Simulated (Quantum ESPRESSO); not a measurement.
# Ag (Silver): vibrational entropy S against temperature, fitted and tested on a withheld row

System: Ag (Silver), 1 Ag in the cell, space group Fm-3m. Cell as run: a = 2.829, b = 2.829, c = 2.829 Å, angles 60.0, 60.0, 60.0°, 1 atoms. From the study “Ag (Silver): phonons by linear response”.

Method: DFT LDA, scalar-relativistic, plane waves, JTH PAW pseudopotentials (Quantum ESPRESSO 7.5). Settings shared by all rows: cutoff 40 Ry, 16×16×16 k-mesh, Marzari-Vanderbilt occupations, smearing width 0.02 Ry, 4×4×4 q-mesh, acoustic sum rule “crystal”, DOS mesh 19×19×19. These are harmonic frequencies at zero temperature: anharmonic shifts and linewidths and thermal expansion are left out.

Harmonic thermodynamic functions per atom, summed over the density of states scaled to three modes an atom; melting is ignored.

The table, with one value held back:

```tsv
temperature (K)	vibrational entropy S (J/mol-atom/K)
0	0.00
50	5.08
100	15.64
200	30.64
300	40.29
400	47.30
500	52.79
600	?
700	61.12
800	64.43
900	67.36
1000	69.98
```

What vibrational entropy S should the row at temperature = 600 K hold? Fit a suitable law to the other rows.

**Law.** At high temperature the harmonic entropy is S = 3R [ln(T/θ₀) + 1] + b/T², with kθ₀ the geometric mean of ħω, so S − 3R ln T is a straight line in 1/T² (3R = 24.943 J/(mol K), T in K). Only rows from 300 K up are used. In symbols, S − 3R ln T = c0 + c1 (10⁴/T²), with vibrational entropy S in J/mol-atom/K.

**Fit.** Least squares on 7 rows: the means are 0.0388556 for 10⁴/T² and -102.226 for S − 3R ln T; the sums about the means are Sxx = 0.00819644 and Sxy = 0.0276534. So c1 = Sxy/Sxx = 3.3738 and c0 = -102.226 − c1 × 0.0388556 = -102.357.

```tsv
temperature (K)	10⁴/T²	S − 3R ln T	computed	fit	computed − fit
300	0.11111	-101.9817	40.29	40.290	0.000
400	0.0625	-102.1475	47.30	47.301	-0.001
500	0.04	-102.2235	52.79	52.791	-0.001
700	0.020408	-102.2862	61.12	61.118	0.002
800	0.015625	-102.3069	64.43	64.433	-0.003
900	0.012346	-102.3149	67.36	67.360	0.000
1000	0.01	-102.3229	69.98	69.980	0.000
```

The intercept is 3R (1 − ln θ₀), so θ₀ = exp(1 − c0/3R) = 165 K, or 114 cm⁻¹.

**Prediction.** At temperature = 600 K, 10⁴/T² = 0.027778, the fit gives S − 3R ln T = -102.2633, so the law predicts 57.298 J/mol-atom/K. The computed value is 57.30 J/mol-atom/K, within one unit of its last digit of the prediction. The row lies between fitted rows, so this is an interpolation.

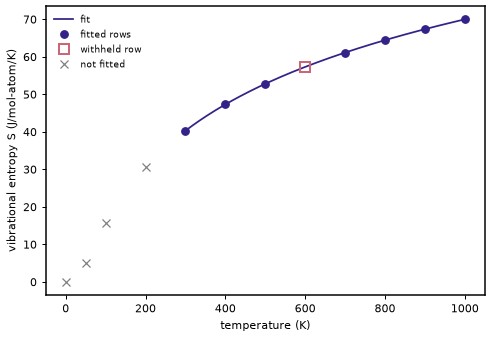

The rows, the fitted law and the withheld row.

Wall times in the study that this comes from, which may hold more runs than are used here (LDA, Ag, 1 atom, k-mesh 16×16×16, cutoff 40 Ry), on shared hosts:

| program | run | q-mesh | hardware | wall time |
| --- | --- | --- | --- | --- |
| Quantum ESPRESSO's pw.x | SCF | – | 4 MPI ranks of Arm Neoverse N1 | 6.5 s |
| Quantum ESPRESSO's ph.x | phonons by linear response | 4×4×4 | 4 MPI ranks of Arm Neoverse N1 | 22 min |
| Quantum ESPRESSO's matdyn.x | phonon density of states | 4×4×4 | 1 thread of Arm Neoverse N1 | 5.1 s |

Each time is that of one step. Some steps read the files of earlier runs, which need not all be listed here.

[Host names and launcher messages were left out of these logs when they were recorded.]

[Logs are printed without paths, hosts, clocks, repeated set-up lines and the standing remarks that a program may print on its own settings, such as how far it seeks lower states.]

[Hosts, paths, dates, database ids (printed as entryN), source tags and the programs' standing remarks are cut or masked in the printed files.]
